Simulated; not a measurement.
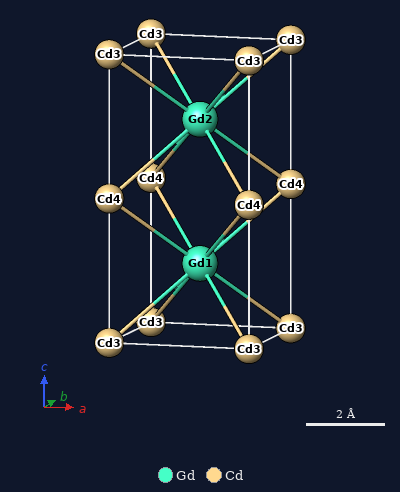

Fig. 1: The structure (ball-and-stick view of the cell of the calculation, seen slightly off an axis; atoms are numbered from 1 in the order of the input). Near neighbours in the crystal (not all of them lie inside the picture): Gd has 8 Cd at 3.26 Å; Cd has 8 Gd at 3.26 Å.

**Single-point calculation of GdCd (part 1 of 2)**

GdCd (Pm-3m, 4 atoms in the cell), computed with DFT, PBEsol, PAW with the program's default frozen-core files, scalar-relativistic, spin-polarised.

The structure derives from a Materials Project entry. It belongs to a series of runs on one base structure; here: moments start +-, PAW files. Figures and captions count atoms from 1; the log counts them from 0 in places.

**Input file**
```yaml
crystal:
  lattice:
    - [3.75958674, 0.0, 0.0]
    - [0.0, 3.75958674, 0.0]
    - [0.0, 0.0, 7.51917348]
  atoms:
    - { symbol: Gd, position: [0.5, 0.5, 0.25], spin: 7.0 }
    - { symbol: Gd, position: [0.5, 0.5, 0.75], spin: -7.0 }
    - { symbol: Cd, position: [0.0, 0.0, 0.0] }
    - { symbol: Cd, position: [0.0, 0.0, 0.5] }
magnetization:
  spin_polarized: true
kpoints:
  mp_grid: { grid: [7, 7, 4] }
scf:
  occupations: { method: fermi_dirac, width: 0.05 }
hamiltonian:
  xc: pbesol
  pseudopotentials: { kind: paw }
output:
  forces: true
  stress: true
  eigenvalues: true
  populations: true
  write_density: true
  write_potential: true
  elf: true
  volumetric_format: npy
```

Run on 2 threads of Intel Xeon @ 2.50GHz (Skylake/Cascade Lake), 16 GiB of memory available, shared host.

Launch command:
```bash
dft run input.yaml --threads 2 --pin off --max-ram 6144MiB --backend cpu --events-out ev --progress --plain --runs-dir out
```

**Log**
```
Gd: projections on atomic orbitals take those of the free atom [Kr 4d10] 4f7 5s2 5p6 5d1 6s2, of charge +0.00 (hamiltonian.pseudopotentials.projection_atoms); the dataset's partial waves leave at most 2.5e-4 of an orbital's norm unspanned inside its sphere
Engine: dft, x86_64-unknown-linux-gnu
Pseudopotentials: kind: paw
Pseudopotential: Gd, paw, valence charge 18, recommended cutoff 420 eV (normal), Gd.paw
Pseudopotential: Cd, paw, valence charge 20, recommended cutoff 420 eV (normal), Cd.paw
Functional definition: PBEsol
  exchange = pbesol_x
  correlation = pbesol_c
Crystal: 4 atoms, lattice volume = 106.280 Å³
Basis set: ecut = 420 eV, 2065 PW (Γ), exchange–correlation on 54×54×108 points (8 copies of the dense FFT grid, shifted against one another)
Bands: 54, of which v1, the nominal top of the filled ones, is band 38 counted from 1 (37 counted from 0)
Symmetry: 16 space group operations
Space group: P4/mmm (ITA 123), of the structure as read, at distance tolerance 4.7e-5 Å
Magnetic group: BNS 123.348 (UNI 1008), of the structure as read, at distance tolerance 4.7e-5 Å
k-points: 30 of 196
Non-local potential: Gd, projectors of the file, l = 0: 3, l = 1: 2, l = 2: 2, l = 3: 3
Non-local potential: Cd, projectors of the file, l = 0: 3, l = 1: 2, l = 2: 2, l = 3: 1
PAW form: soft (Blöchl's): semilocal exchange-correlation on the pseudo side does not see the compensation charge
PAW frozen core: Gd, regenerated for the run's functional, and the local potential with it (the file was generated under x = pbe(κ = 0.804, μ = 0.2195149727645171), c = pbe(β = 0.06672455060314922))
PAW frozen core: Cd, regenerated for the run's functional, and the local potential with it (the file was generated under x = pbe(κ = 0.804, μ = 0.2195149727645171), c = pbe(β = 0.06672455060314922))
PAW one-centre angular grid: Gd, 590 points (default); XC on 64 Gauss nodes
PAW one-centre angular grid: Cd, 590 points (default); XC on 64 Gauss nodes
Initial density: superposition of atomic densities (chi_scale 0.1, normalization cell)
Starting moments: Σ|m| = 14 μB on 2 of 4 sites
Starting magnetic order: antiferromagnet; a translation exchanges its spin sublattices: spin-degenerate at every k-point
Initial wavefunctions: pseudopotential atomic-orbital guess
Functional: x = pbesol(κ = 0.804, μ = 0.12345679012345678), c = pbesol(β = 0.046)
iter 1 solved again at ethr=2.40e-3 eV; its pass at ethr=3.10e-3 eV (dr2=1.82e0 eV) is discarded
SCF iter   1: F=—  HF=-34825.674964 eV  |F-HF|=—  |Δ(HF+E_count)|=         —  Δρ=2.30e-2 (↑2.30e-2 ↓2.30e-2)  dr2=1.82e0  dr2_m=1.62e-1  M=0.000 μB ∫|m|=14.123 μB  β_m=0.30  ethr=2.40e-3  ⟨swp⟩=1.3  Hψ=7146  notcnv=0
Mixer restart at iter 1: flushing history
preconditioner: auto → Kerker (q_TF=auto, 2.580 Å⁻¹)  [metal: Δε(μ)=0.004 eV  Ē_g=10.434 eV  σ=0.050 eV  W_gap=0.02  n_scr=38 (ndim 8)  ℏωp=27.0 eV  f_vac=0.000  D(μ)=7.44/eV (n_scr^D=76)]
spin=Collinear: Kerker preconditioning applied to the charge; magnetization (m = ρ↑ − ρ↓) channel mixes plain (no charge-response kernel on spin).
SCF iter   2: F=—  HF=-34825.410995 eV  |F-HF|=—  |Δ(HF+E_count)|=   2.64e-1  Δρ=1.63e-2 (↑1.63e-2 ↓1.63e-2)  dr2=8.08e-1  dr2_m=1.10e-1  M=0.000 μB ∫|m|=14.178 μB  β_m=0.64  ethr=2.40e-3  ⟨swp⟩=1.9  Hψ=1756  notcnv=0
SCF iter   3: F=—  HF=-34825.403836 eV  |F-HF|=—  |Δ(HF+E_count)|=   7.16e-3  Δρ=6.10e-3 (↑6.10e-3 ↓6.10e-3)  dr2=6.12e-2  dr2_m=2.38e-2  M=0.000 μB ∫|m|=14.384 μB  β_m=0.82  ethr=1.06e-3  ⟨swp⟩=2.7  Hψ=3022  notcnv=0  defer=64
SCF iter   4: F=—  HF=-34825.456632 eV  |F-HF|=—  |Δ(HF+E_count)|=   5.28e-2  Δρ=3.65e-3 (↑3.65e-3 ↓3.65e-3)  dr2=5.76e-2  dr2_m=8.00e-4  M=0.000 μB ∫|m|=14.593 μB  β_m=0.67  ethr=8.05e-5  ⟨swp⟩=3.0  Hψ=3132  notcnv=0  defer=62
SCF iter   5: F=—  HF=-34825.442570 eV  |F-HF|=—  |Δ(HF+E_count)|=   1.41e-2  Δρ=1.17e-3 (↑1.17e-3 ↓1.17e-3)  dr2=4.80e-3  dr2_m=4.67e-4  M=0.000 μB ∫|m|=14.622 μB  β_m=0.84  ethr=7.58e-5  ⟨swp⟩=3.0  Hψ=3165  notcnv=0  defer=62
SCF iter   6: F=—  HF=-34825.443444 eV  |F-HF|=—  |Δ(HF+E_count)|=   8.74e-4  Δρ=2.80e-4 (↑2.80e-4 ↓2.80e-4)  dr2=2.02e-4  dr2_m=1.67e-5  M=0.000 μB ∫|m|=14.673 μB  β_m=0.92  ethr=6.31e-6  ⟨swp⟩=2.1  Hψ=3048  notcnv=0  defer=58
SCF iter   7: F=—  HF=-34825.443575 eV  |F-HF|=—  |Δ(HF+E_count)|=   1.30e-4  Δρ=8.74e-5 (↑8.74e-5 ↓8.74e-5)  dr2=3.61e-5  dr2_m=1.32e-6  M=0.000 μB ∫|m|=14.676 μB  β_m=0.96  ethr=2.66e-7  ⟨swp⟩=2.0  Hψ=2522  notcnv=0  defer=58
SCF iter   8: F=—  HF=-34825.443573 eV  |F-HF|=—  |Δ(HF+E_count)|=   1.26e-6  Δρ=2.66e-5 (↑2.66e-5 ↓2.66e-5)  dr2=2.94e-6  dr2_m=4.09e-8  M=0.000 μB ∫|m|=14.678 μB  β_m=0.98  ethr=4.76e-8  ⟨swp⟩=2.0  Hψ=2349  notcnv=0  defer=58
SCF iter   9: F=—  HF=-34825.443574 eV  |F-HF|=—  |Δ(HF+E_count)|=   2.59e-7  Δρ=7.70e-6 (↑7.70e-6 ↓7.70e-6)  dr2=1.58e-7  dr2_m=1.61e-8  M=0.000 μB ∫|m|=14.679 μB  β_m=0.99  ethr=3.87e-9  ⟨swp⟩=2.0  Hψ=2600  notcnv=0  defer=58
SCF iter  10: F=-34825.443574 eV  HF=-34825.443574 eV  |F-HF|=9.45e-9  |Δ(HF+E_count)|=   7.65e-8  Δρ=2.18e-6 (↑2.18e-6 ↓2.18e-6)  dr2=6.04e-9  dr2_m=2.93e-9  M=0.000 μB ∫|m|=14.679 μB  ethr=1.32e-10  ⟨swp⟩=13.3  Hψ=10943  notcnv=0
SCF 1 converged in 10 iterations: F = -34825.443574 eV  dr2 = 6.04e-9
  greatest PAW one-centre occupation: 1.000 electrons in one spin orbital (limit 2), on the Cd atom at site 3 (counted from 0), in its partial waves of l = 0
```

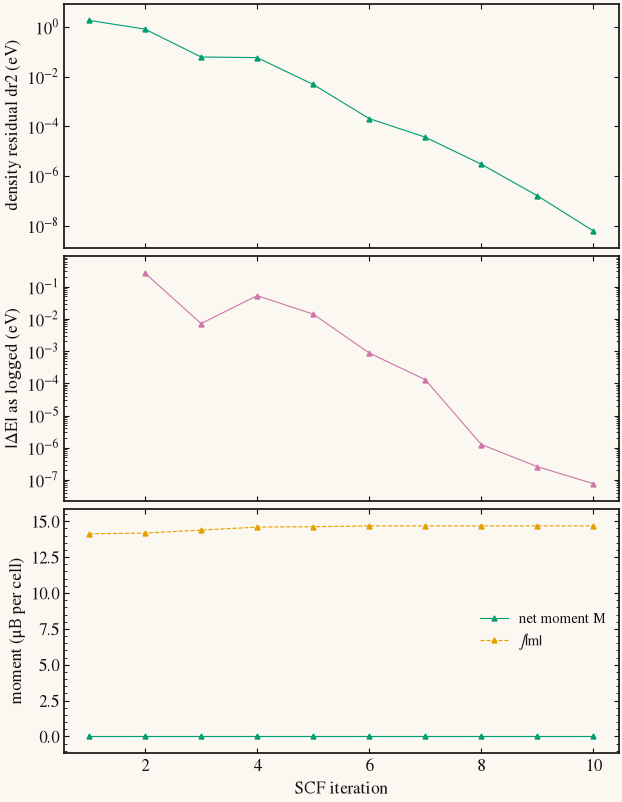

Fig. 2: Convergence of the self-consistent field: density residual dr2, size of the energy change and magnetic moment against the SCF iteration. The residual falls at every step. The net moment stays at 0.0 μB per cell.

```
WARN: an SCF from ferromagnetic starting moments (-7.00, -7.00, 0.00, 0.00 Bohr magnetons, atom by atom) was not made, by what the run has read of turns of its moments that order reads lower: the deck asks for what bars it, or types moments that do (magnetization.spin_polarized, in the input reference, names some of the keys), or the run goes by scf.lower_state_search: light, the default, which as a rule tries one only behind a close that has lost an order of both signs, or on which an open d or half-filled 4f shell of a PAW file has lost a moment that was set nearer to Hund's than to what is left; or, under a Hubbard U, one that names an f shell that the input leaves bare beside given moments, or a larger moment for a shell of low spin that is given one. standard, with a start from the atoms, tries one behind each close (in a relaxation, ahead of its steps or at their end). To set out from that order, type those moments (crystal.atoms[].spin; where shells were raised to Hund's moment, beside crystal.symmetry.detect: false) under scf.lower_state_search: light. The bands of the close that named these starting moments, or of the one ahead of a search that led to it (under cold or Methfessel-Paxton smearing those of the Gaussian ahead of it) read a cost of -21.92 meV for the turn to them, carried on from a small turn
SCF converged after 10 iterations
Magnetization: 0.0000 μB (38.0000 up, 38.0000 down)
Absolute magnetization: 14.6851 μB (∫|ρ↑−ρ↓|, with the PAW one-centre terms)
Spin contamination: 7.1798 ħ² per cell (⟨S²⟩ above its minimum at these occupations)
Per-site moments (μB) at R_I (Å): [(7.0900133568902435, 1.3430577701355877), (-7.0900133568902435, 1.3430577701355875), (4.0056611076769037e-16, 1.3430577701355875), (-3.855697285824737e-16, 1.3430577701355877)]
Free energy (F): -34825.443574 eV
Harris-Foulkes:  -34825.443574 eV  (|F-HF|=9.45e-9)
Internal energy: -34825.400917 eV  (E = F + TS)
E sigma→0 (E₀):  -34825.422245 eV
Entropy (-TS):   -0.042656 eV (-10.664 meV/atom)
Fermi energy:    13.395732 eV
--- Per-component energies (eV) ---
  E_band       = -843.903503
  E_kinetic    = 1812.032448
  E_local      = -10289.374585  (includes V_loc(G=0)·N_el)
  E_nonlocal   = 658.356530
  E_hartree    = 4604.264089
  E_xc         = -813.564671
  E_vxc        = -946.142652  (∫ρ·V_xc dr)
  E_paw        = -20719.803684  (= ΣΔE_a)
  E_vpaw       = -1287.298494  (= ΣTr[D̂ρ^β])
  E_aug_tail   = 0.000025  (compensation charges beyond the density's cutoff)
  E_ewald      = -10079.317330
  E_core_change = 2.006261  (= ΣΔE_core)
  E_smearing   = -0.042656  (= −TS)
  E_closure    = -0.000000  (closes the sum)
  Σ components = -34825.443574   (vs F -34825.443574, Δ=0.00e0)
--- Forces (eV/Å), atoms counted from 1 ---
  atom   1  Gd     0.00000000     0.00000000     0.00000000
  atom   2  Gd     0.00000000    -0.00000000     0.00000000
  atom   3  Cd    -0.00000000     0.00000000    -0.00000000
  atom   4  Cd     0.00000000     0.00000000     0.00000000
  max |Σ_I F_I| component: 6.31e-30 eV/Å
--- Stress (GPa, compression-positive) ---
       -1.773259       0.000000       0.000000
        0.000000      -1.773259       0.000000
        0.000000       0.000000      -1.346559
  P = ⅓ Tr σ = -1.6310 GPa (-16.310 kbar)
--- Band table (eV; the first three rows and the last of 60) ---
  k-point 0 ↑: bands = ["-89.0656", "-89.0656", "-50.1402", "-50.1389", "-50.1299", "-50.1299", "-50.1298", "-50.1298", "-31.8613", "-28.7667", "-9.3566", "-9.1738", "-9.1738", "-7.0852", "-6.8306", "-6.8306", "4.7410", "4.7523", "4.8134", "4.9626", "4.9626", "5.0100", "5.0100", "5.0128", "5.0329", "5.0338", "6.6997", "8.6734", "8.7465", "8.7593", "8.7593", "8.7636", "8.7636", "8.7737", "9.7640", "10.1352", "13.1555", "13.5236", "13.8052", "13.8156", "13.8506", "13.8506", "13.9024", "13.9024", "13.9374", "14.2417", "14.6969", "14.6969", "17.1378", "17.7323", "17.7323", "18.2114", "18.2114", "18.2277"]
  k-point 1 ↑: bands = ["-89.0656", "-89.0656", "-50.1400", "-50.1391", "-50.1299", "-50.1299", "-50.1298", "-50.1298", "-31.8613", "-28.7667", "-9.3526", "-9.1738", "-9.1738", "-7.0924", "-6.8306", "-6.8306", "4.7611", "4.7843", "4.8044", "4.9692", "4.9692", "4.9914", "5.0029", "5.0029", "5.0157", "5.0299", "6.9242", "8.5399", "8.7465", "8.7590", "8.7590", "8.7636", "8.7636", "8.7650", "8.7737", "11.4443", "13.1563", "13.4759", "13.7821", "13.8176", "13.8471", "13.8471", "13.8843", "13.8843", "13.9374", "14.2346", "14.9286", "14.9286", "16.7038", "16.7038", "17.1383", "17.5306", "18.1298", "18.2442"]
```

The run behind this (4 atoms in its input) took 16 s of wall time on 2 threads of Intel Xeon Platinum 8175M (Skylake/Cascade Lake). The machine was shared, so the time is rough. The program was a development build.
